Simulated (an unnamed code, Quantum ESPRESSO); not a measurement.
**NiH (Fm-3m): what goes wrong in a phonon run**

What do faulty inputs do to a phonon run on NiH (Fm-3m)?

Main program and level: Quantum ESPRESSO 7.5; DFT PBEsol, scalar-relativistic, plane waves, PseudoDojo norm-conserving pseudopotentials.

### 1. The structure

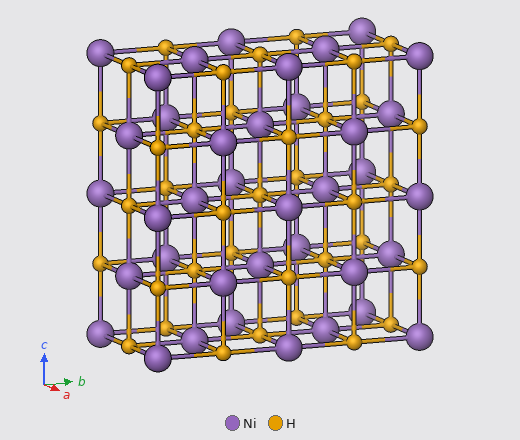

The cell as given, slightly off an axis (nickel purple, hydrogen orange). 1×2×2 cells are drawn. This picture shows the conventional cell, with its axes. Some periodic images of atoms are drawn too.

Coordinates:

```cif
data_structure
_symmetry_space_group_name_H-M 'Fm-3m'
_symmetry_Int_Tables_number 225
_cell_length_a 3.6653
_cell_length_b 3.6653
_cell_length_c 3.6653
_cell_angle_alpha 90.000
_cell_angle_beta 90.000
_cell_angle_gamma 90.000
_cell_volume 49.24
loop_
_atom_site_label
_atom_site_type_symbol
_atom_site_symmetry_multiplicity
_atom_site_Wyckoff_symbol
_atom_site_fract_x
_atom_site_fract_y
_atom_site_fract_z
_atom_site_occupancy
Ni1 Ni 4 a 0.00000 0.00000 0.00000 1
H1 H 4 b 0.00000 0.50000 0.00000 1
```

### 2. Self-consistent run for the response

The response is built on this ground state, so it is converged far tighter than an energy would need. Occupations are smeared.

scf.in reads:

```
&CONTROL
  calculation = 'scf'
  prefix      = 'x'
  outdir      = './tmp'
  pseudo_dir  = './pseudo'
  tprnfor     = .true.
  tstress     = .true.
/
&SYSTEM
  ibrav       = 2
  celldm(1)   = 6.92647231
  nat         = 2
  ntyp        = 2
  ecutwfc     = 98.0
  occupations = 'smearing'
  smearing    = 'mv'
  degauss     = 0.02
/
&ELECTRONS
  conv_thr         = 1.0d-12
  mixing_beta      = 0.7
  electron_maxstep = 100
/
ATOMIC_SPECIES
 Ni     58.6934  Ni.upf
 H       1.0080  H.upf
ATOMIC_POSITIONS crystal
 Ni     0.000000000   0.000000000   0.000000000
 H      0.500000000   0.500000000   0.500000000
K_POINTS automatic
 16 16 16 0 0 0
```

Started as:

```sh
$ OMP_NUM_THREADS=1 mpirun -n 4 pw.x -nk 4 -in scf.in > scf.out
```

The program printed:

```text
[banners, grids, parts of the stress and lines that vanish by symmetry left out]
Program PWSCF v.7.5
     bravais-lattice index     =            2
     lattice parameter (alat)  =       6.9265  a.u.
[...]
kinetic-energy cutoff     =      98.0000  Ry
     charge density cutoff     =     392.0000  Ry
     scf convergence threshold =      1.0E-12
[...]
Exchange-correlation= PBESOL
                           (   1   4  10   8   0   0   0)
[...]
48 Sym. Ops., with inversion, found
[...]
number of k points=   145  Marzari-Vanderbilt smearing, width (Ry)=  0.0200
[...]
End of self-consistent calculation
[...]
the Fermi energy is    17.7773 ev
!    total energy              =    -336.46911322 Ry
[...]
convergence has been achieved in  10 iterations
[...]
atom    1 type  1   force =     0.00000000    0.00000000    0.00000000
     atom    2 type  2   force =     0.00000000    0.00000000    0.00000000
     Total force =     0.000000     Total SCF correction =     0.000000
[...]
total   stress  (Ry/bohr**3)                   (kbar)     P=        0.28
[...]
XML data file, charge density, pseudopotentials, collected wavefunctions

   JOB DONE.
```

It took 7.8 s on 4 MPI ranks of Arm Neoverse V2, shared host.

Read from the output:

| Property | Result |
| --- | --- |
| volume per atom | 6.155 Å³ |
| pressure | 0.02800 GPa |

The cell stands at 0.028 GPa, close enough for phonons.

### 3. Linear response at Γ

At q = 0 one unit cell holds all displacements; symmetry groups them into irreducible representations that are solved one by one. With smeared occupations no response to a homogeneous field can be asked.

ph.in reads:

```
phonons
&INPUTPH
  prefix       = 'x'
  outdir       = './tmp'
  fildyn       = 'g.dyn'
  tr2_ph       = 1.0d-18
  alpha_mix(1) = 0.4
  nmix_ph      = 8
/
0.000000000 0.000000000 0.000000000
```

Started as:

```sh
$ OMP_NUM_THREADS=1 mpirun -n 4 ph.x -nk 4 -in ph.in > ph.out
```

The program printed:

```text
[banners, grids, parts of the stress and lines that vanish by symmetry left out]
[banner, memory and clock lines left out]
Program PHONON v.7.5

     ./tmp/x.save/

     IMPORTANT: XC functional enforced from input :
     Exchange-correlation= PBESOL
                           (   1   4  10   8   0   0   0)
     Any further DFT definition will be discarded
     Please, verify this is what you really want

     G-vector sticks info

     Reading collected, re-writing distributed wavefunctions in ./tmp/

     Number and degeneracy of irreps per q-point
       N         xq(1)         xq(2)         xq(3)   N irreps
       1   0.000000000   0.000000000   0.000000000       2
        3   3

     Calculation of q =    0.0000000   0.0000000   0.0000000

     phonons

     bravais-lattice index     =            2
     lattice parameter (alat)  =       6.9265  a.u.
     unit-cell volume          =      83.0761 (a.u.)^3
     number of atoms/cell      =            2
     number of atomic types    =            2
     kinetic-energy cut-off    =      98.0000  Ry
     charge density cut-off    =     392.0000  Ry
     convergence threshold     =      1.0E-18
     beta                      =       0.4000
     number of iterations used =            8
     Exchange-correlation= PBESOL
                           (   1   4  10   8   0   0   0)

     celldm(1)=    6.92647  celldm(2)=    0.00000  celldm(3)=    0.00000
     celldm(4)=    0.00000  celldm(5)=    0.00000  celldm(6)=    0.00000

     crystal axes: (cart. coord. in units of alat)
               a(1) = ( -0.5000  0.0000  0.5000 )
               a(2) = (  0.0000  0.5000  0.5000 )
               a(3) = ( -0.5000  0.5000  0.0000 )

     reciprocal axes: (cart. coord. in units 2 pi/alat)
               b(1) = ( -1.0000 -1.0000  1.0000 )
               b(2) = (  1.0000  1.0000  1.0000 )
               b(3) = ( -1.0000  1.0000 -1.0000 )

     Atoms inside the unit cell:

     Cartesian axes

     site n.  atom      mass           positions (alat units)
        1  Ni     58.6934   tau(    1) = (    0.00000    0.00000    0.00000  )
        2  H       1.0080   tau(    2) = (   -0.50000    0.50000    0.50000  )

     Computing dynamical matrix for
                    q = (   0.0000000   0.0000000   0.0000000 )

     49 Sym.Ops. (with q -> -q+G )

     G cutoff =  476.3767  (  10969 G-vectors)     FFT grid: ( 32, 32, 32)

     number of k points=   145  Marzari-Vanderbilt smearing, width (Ry)=  0.0200

     PseudoPot. # 1 for Ni read from file:
     ./pseudo/Ni.upf
     Pseudo is Norm-conserving + core correction, Zval = 18.0
     Using radial grid of 1356 points,  6 beta functions with:
                l(1) =   0
                l(2) =   0
                l(3) =   1
                l(4) =   1
                l(5) =   2
                l(6) =   2

     PseudoPot. # 2 for H  read from file:
     ./pseudo/H.upf
     Pseudo is Norm-conserving, Zval =  1.0
     Using radial grid of 1180 points,  3 beta functions with:
                l(1) =   0
                l(2) =   0
                l(3) =   1

     Mode symmetry, O_h (m-3m)  point group:

     Atomic displacements:
     There are    2 irreducible representations

     Representation     1      3 modes -  To be done

     Representation     2      3 modes -  To be done

     Alpha used in Ewald sum =   2.8000

     Representation #   1 modes #   1   2   3

     Self-consistent Calculation
      thresh= 1.000E-02 alpha_mix =  0.400 |ddv_scf|^2 =  1.250E-08
      thresh= 1.118E-05 alpha_mix =  0.400 |ddv_scf|^2 =  2.894E-09
      thresh= 5.379E-06 alpha_mix =  0.400 |ddv_scf|^2 =  4.054E-11
      thresh= 6.367E-07 alpha_mix =  0.400 |ddv_scf|^2 =  5.460E-13
      thresh= 7.389E-08 alpha_mix =  0.400 |ddv_scf|^2 =  8.293E-14
      thresh= 2.880E-08 alpha_mix =  0.400 |ddv_scf|^2 =  1.870E-15
      thresh= 4.324E-09 alpha_mix =  0.400 |ddv_scf|^2 =  2.612E-18
      thresh= 1.616E-10 alpha_mix =  0.400 |ddv_scf|^2 =  6.590E-19

     End of self-consistent calculation

     Convergence has been achieved

     Representation #   2 modes #   4   5   6

     Self-consistent Calculation
      thresh= 1.000E-02 alpha_mix =  0.400 |ddv_scf|^2 =  3.150E-05
      thresh= 5.612E-04 alpha_mix =  0.400 |ddv_scf|^2 =  4.409E-06
      thresh= 2.100E-04 alpha_mix =  0.400 |ddv_scf|^2 =  7.626E-09
      thresh= 8.733E-06 alpha_mix =  0.400 |ddv_scf|^2 =  1.772E-10
      thresh= 1.331E-06 alpha_mix =  0.400 |ddv_scf|^2 =  2.641E-11
      thresh= 5.139E-07 alpha_mix =  0.400 |ddv_scf|^2 =  4.201E-13
      thresh= 6.481E-08 alpha_mix =  0.400 |ddv_scf|^2 =  1.287E-15
      thresh= 3.588E-09 alpha_mix =  0.400 |ddv_scf|^2 =  3.240E-16
      thresh= 1.800E-09 alpha_mix =  0.400 |ddv_scf|^2 =  1.835E-19

     End of self-consistent calculation

     Convergence has been achieved

     Number of q in the star =    1
     List of q in the star:
          1   0.000000000   0.000000000   0.000000000

     Diagonalizing the dynamical matrix

     q = (    0.000000000   0.000000000   0.000000000 )

 **************************************************************************
     freq (    1) =      -0.686571 [THz] =     -22.901548 [cm-1]
     freq (    2) =      -0.686571 [THz] =     -22.901548 [cm-1]
     freq (    3) =      -0.686571 [THz] =     -22.901548 [cm-1]
     freq (    4) =      17.819399 [THz] =     594.391186 [cm-1]
     freq (    5) =      17.819399 [THz] =     594.391186 [cm-1]
     freq (    6) =      17.819399 [THz] =     594.391186 [cm-1]
 **************************************************************************

     Mode symmetry, O_h (m-3m)  point group:

     freq (   1-   3) =        -22.9  [cm-1]   --> T_1u G_15  G_4- I
     freq (   4-   6) =        594.4  [cm-1]   --> T_1u G_15  G_4- I
```

Wall time 1.8 min (4 MPI ranks).

This step gave:

- largest acoustic frequency at the zone centre before the sum rule: -22.9 cm⁻¹
- highest optical zone-centre mode (no LO-TO term): 594.4 cm⁻¹
- lowest optical zone-centre mode: 594.4 cm⁻¹

The acoustic modes at Γ come out as far as 22.9 cm⁻¹ from zero, where they should vanish, a sizeable error of basis and grid or of the response kernel of this functional.

### 4. Self-consistent run for the response: a ground state far from converged

A fault is put into the input on purpose.

Edit scf.in of step 2 so:

```diff
@@ -19,5 +19,5 @@
 &ELECTRONS
-  conv_thr         = 1.0d-12
+  conv_thr         = 0.001
   mixing_beta      = 0.7
-  electron_maxstep = 100
+  electron_maxstep = 60
 /
```

Started as:

```sh
$ OMP_NUM_THREADS=1 mpirun -n 4 pw.x -nk 4 -in scf.in > scf.out
```

The program printed:

```text
[banners, grids, parts of the stress and lines that vanish by symmetry left out]
[banner, memory and clock lines left out]
Program PWSCF v.7.5

[...]
kinetic-energy cutoff     =      98.0000  Ry
     charge density cutoff     =     392.0000  Ry
     scf convergence threshold =      1.0E-03
[...]
Exchange-correlation= PBESOL
                           (   1   4  10   8   0   0   0)
[...]
48 Sym. Ops., with inversion, found
[...]
number of k points=   145  Marzari-Vanderbilt smearing, width (Ry)=  0.0200
[...]
End of self-consistent calculation
[...]
the Fermi energy is    17.6932 ev
!    total energy              =    -336.46888897 Ry
[...]
convergence has been achieved in   3 iterations
[...]
atom    1 type  1   force =     0.00000000    0.00000000   -0.00000000
     atom    2 type  2   force =    -0.00000000   -0.00000000    0.00000000
     Total force =     0.000000     Total SCF correction =     0.000000
[...]
total   stress  (Ry/bohr**3)                   (kbar)     P=      139.76
[...]
XML data file, charge density, pseudopotentials, collected wavefunctions
```

Wall time 3.9 s (4 MPI ranks).

The run ended normally, but on settings that are not sound.

The fault: a ground state far from converged; the pressure is 13.98 GPa against 0.02800 GPa in the sound run.

Errors of the wavefunctions pass into the response; the ground state has to be converged as tightly as in the sound run.

### 5. Zone-centre response: a ground state far from converged

The response is run on the faulty ground state of the step before.

It starts from a fresh copy of the ground state of step 4.

ph.in reads:

```
phonons
&INPUTPH
  prefix       = 'x'
  outdir       = './tmp'
  fildyn       = 'b.dyn'
  tr2_ph       = 1.0d-18
  alpha_mix(1) = 0.4
  nmix_ph      = 8
  niter_ph     = 50
/
0.000000000 0.000000000 0.000000000
```

Started as:

```sh
$ OMP_NUM_THREADS=1 mpirun -n 4 ph.x -nk 4 -in ph.in > ph.out
```

The program printed:

```text
[banners, grids, parts of the stress and lines that vanish by symmetry left out]
[banner, memory and clock lines left out]
Program PHONON v.7.5

     ./tmp/x.save/

     IMPORTANT: XC functional enforced from input :
     Exchange-correlation= PBESOL
                           (   1   4  10   8   0   0   0)
     Any further DFT definition will be discarded
     Please, verify this is what you really want

     G-vector sticks info

     Reading collected, re-writing distributed wavefunctions in ./tmp/

     Number and degeneracy of irreps per q-point
       N         xq(1)         xq(2)         xq(3)   N irreps
       1   0.000000000   0.000000000   0.000000000       2
        3   3

     Calculation of q =    0.0000000   0.0000000   0.0000000

     phonons

     bravais-lattice index     =            2
     lattice parameter (alat)  =       6.9265  a.u.
     unit-cell volume          =      83.0761 (a.u.)^3
     number of atoms/cell      =            2
     number of atomic types    =            2
     kinetic-energy cut-off    =      98.0000  Ry
     charge density cut-off    =     392.0000  Ry
     convergence threshold     =      1.0E-18
     beta                      =       0.4000
     number of iterations used =            8
     Exchange-correlation= PBESOL
                           (   1   4  10   8   0   0   0)

     celldm(1)=    6.92647  celldm(2)=    0.00000  celldm(3)=    0.00000
     celldm(4)=    0.00000  celldm(5)=    0.00000  celldm(6)=    0.00000

     crystal axes: (cart. coord. in units of alat)
               a(1) = ( -0.5000  0.0000  0.5000 )
               a(2) = (  0.0000  0.5000  0.5000 )
               a(3) = ( -0.5000  0.5000  0.0000 )

     reciprocal axes: (cart. coord. in units 2 pi/alat)
               b(1) = ( -1.0000 -1.0000  1.0000 )
               b(2) = (  1.0000  1.0000  1.0000 )
               b(3) = ( -1.0000  1.0000 -1.0000 )

     Atoms inside the unit cell:

     Cartesian axes

     site n.  atom      mass           positions (alat units)
        1  Ni     58.6934   tau(    1) = (    0.00000    0.00000    0.00000  )
        2  H       1.0080   tau(    2) = (   -0.50000    0.50000    0.50000  )

     Computing dynamical matrix for
                    q = (   0.0000000   0.0000000   0.0000000 )

     49 Sym.Ops. (with q -> -q+G )

     G cutoff =  476.3767  (  10969 G-vectors)     FFT grid: ( 32, 32, 32)

     number of k points=   145  Marzari-Vanderbilt smearing, width (Ry)=  0.0200

     PseudoPot. # 1 for Ni read from file:
     ./pseudo/Ni.upf
     Pseudo is Norm-conserving + core correction, Zval = 18.0
     Using radial grid of 1356 points,  6 beta functions with:
                l(1) =   0
                l(2) =   0
                l(3) =   1
                l(4) =   1
                l(5) =   2
                l(6) =   2

     PseudoPot. # 2 for H  read from file:
     ./pseudo/H.upf
     Pseudo is Norm-conserving, Zval =  1.0
     Using radial grid of 1180 points,  3 beta functions with:
                l(1) =   0
                l(2) =   0
                l(3) =   1

     Mode symmetry, O_h (m-3m)  point group:

     Atomic displacements:
     There are    2 irreducible representations

     Representation     1      3 modes -  To be done

     Representation     2      3 modes -  To be done

     Alpha used in Ewald sum =   2.8000

     Representation #   1 modes #   1   2   3

     Self-consistent Calculation
      thresh= 1.000E-02 alpha_mix =  0.400 |ddv_scf|^2 =  1.235E-08
      thresh= 1.111E-05 alpha_mix =  0.400 |ddv_scf|^2 =  2.865E-09
      thresh= 5.352E-06 alpha_mix =  0.400 |ddv_scf|^2 =  4.027E-11
      thresh= 6.346E-07 alpha_mix =  0.400 |ddv_scf|^2 =  5.414E-13
      thresh= 7.358E-08 alpha_mix =  0.400 |ddv_scf|^2 =  8.069E-14
      thresh= 2.841E-08 alpha_mix =  0.400 |ddv_scf|^2 =  1.828E-15
      thresh= 4.275E-09 alpha_mix =  0.400 |ddv_scf|^2 =  2.516E-18
      thresh= 1.586E-10 alpha_mix =  0.400 |ddv_scf|^2 =  6.472E-19

     End of self-consistent calculation

     Convergence has been achieved

     Representation #   2 modes #   4   5   6

     Self-consistent Calculation
      thresh= 1.000E-02 alpha_mix =  0.400 |ddv_scf|^2 =  3.140E-05
      thresh= 5.603E-04 alpha_mix =  0.400 |ddv_scf|^2 =  4.414E-06
      thresh= 2.101E-04 alpha_mix =  0.400 |ddv_scf|^2 =  7.544E-09
      thresh= 8.686E-06 alpha_mix =  0.400 |ddv_scf|^2 =  1.756E-10
      thresh= 1.325E-06 alpha_mix =  0.400 |ddv_scf|^2 =  2.600E-11
      thresh= 5.099E-07 alpha_mix =  0.400 |ddv_scf|^2 =  4.076E-13
      thresh= 6.385E-08 alpha_mix =  0.400 |ddv_scf|^2 =  1.280E-15
      thresh= 3.577E-09 alpha_mix =  0.400 |ddv_scf|^2 =  3.148E-16
      thresh= 1.774E-09 alpha_mix =  0.400 |ddv_scf|^2 =  1.799E-19

     End of self-consistent calculation

     Convergence has been achieved

     Number of q in the star =    1
     List of q in the star:
          1   0.000000000   0.000000000   0.000000000

     Diagonalizing the dynamical matrix

     q = (    0.000000000   0.000000000   0.000000000 )

 **************************************************************************
     freq (    1) =      15.805304 [THz] =     527.208201 [cm-1]
     freq (    2) =      15.805304 [THz] =     527.208201 [cm-1]
     freq (    3) =      15.805304 [THz] =     527.208201 [cm-1]
     freq (    4) =      18.527771 [THz] =     618.019911 [cm-1]
     freq (    5) =      18.527771 [THz] =     618.019911 [cm-1]
     freq (    6) =      18.527771 [THz] =     618.019911 [cm-1]
 **************************************************************************

     Mode symmetry, O_h (m-3m)  point group:

     freq (   1-   3) =        527.2  [cm-1]   --> T_1u G_15  G_4- I
     freq (   4-   6) =        618.0  [cm-1]   --> T_1u G_15  G_4- I
```

Run time: 1.8 min. Hardware: 4 MPI ranks.

The run ended normally, but on settings that are not sound.

The fault: a ground state far from converged; the modes run from 527 to 618 cm⁻¹, where the sound run has -23 to 594 cm⁻¹.

Errors of the wavefunctions pass into the response; the ground state has to be converged as tightly as in the sound run.

### 6. Linear response at Γ: electron-phonon sums without their files

A fault is put into the input on purpose.

It starts from a fresh copy of the ground state of step 2.

ph.in reads:

```
phonons
&INPUTPH
  prefix          = 'x'
  outdir          = './tmp'
  fildyn          = 'b.dyn'
  tr2_ph          = 1.0d-18
  alpha_mix(1)    = 0.4
  nmix_ph         = 8
  electron_phonon = 'interpolated'
/
0.000000000 0.000000000 0.000000000
```

The program printed:

```text
[banner, memory and clock lines left out]
Program PHONON v.7.5

     ./tmp/x.save/

     IMPORTANT: XC functional enforced from input :
     Exchange-correlation= PBESOL
                           (   1   4  10   8   0   0   0)
     Any further DFT definition will be discarded
     Please, verify this is what you really want

     G-vector sticks info

     Reading collected, re-writing distributed wavefunctions in ./tmp/

 %%%%%%%%%%%%%%%%%%%%%%%%%%%%%%%%%%%%%%%%%%%%%%%%%%%%%%%%%%%%%%%%%%%%%%%%%%%%%%
     Error in routine phq_readin (1):
     El-ph needs a DeltaVscf file
 %%%%%%%%%%%%%%%%%%%%%%%%%%%%%%%%%%%%%%%%%%%%%%%%%%%%%%%%%%%%%%%%%%%%%%%%%%%%%%

     stopping ...
[abort message of the MPI launcher left out]
[abort message of the MPI launcher left out]
```

Wall time 0.72 s (4 MPI ranks).

The program refused the input: “Error in routine phq_readin (1)”.

The fault: electron-phonon sums without their files.

The sums need a metal and the stored change of the potential (fildvscf).

### 7. Outcome

```
A ground state far from converged (pw.x)        : ran to the end; the pressure is 13.98 GPa against 0.02800 GPa in the sound run
A ground state far from converged (ph.x)        : ran to the end; the modes run from 527 to 618 cm⁻¹, where the sound run has -23 to 594 cm⁻¹
Electron-phonon sums without their files (ph.x) : refused: Error in routine phq_readin (1)
```

**Reading.** An error message ends the chain for electron-phonon sums without their files. It runs on without an error for a ground state far from converged; there the results, not the exit status, have to be read.

[Host names and launcher messages were left out of these logs when they were recorded.]

[Logs are printed without paths, hosts, clocks, repeated set-up lines and the standing remarks that a program may print on its own settings, such as how far it seeks lower states.]

[Hosts, paths, dates, database ids (printed as entryN), source tags and the programs' standing remarks are cut or masked in the printed files.]
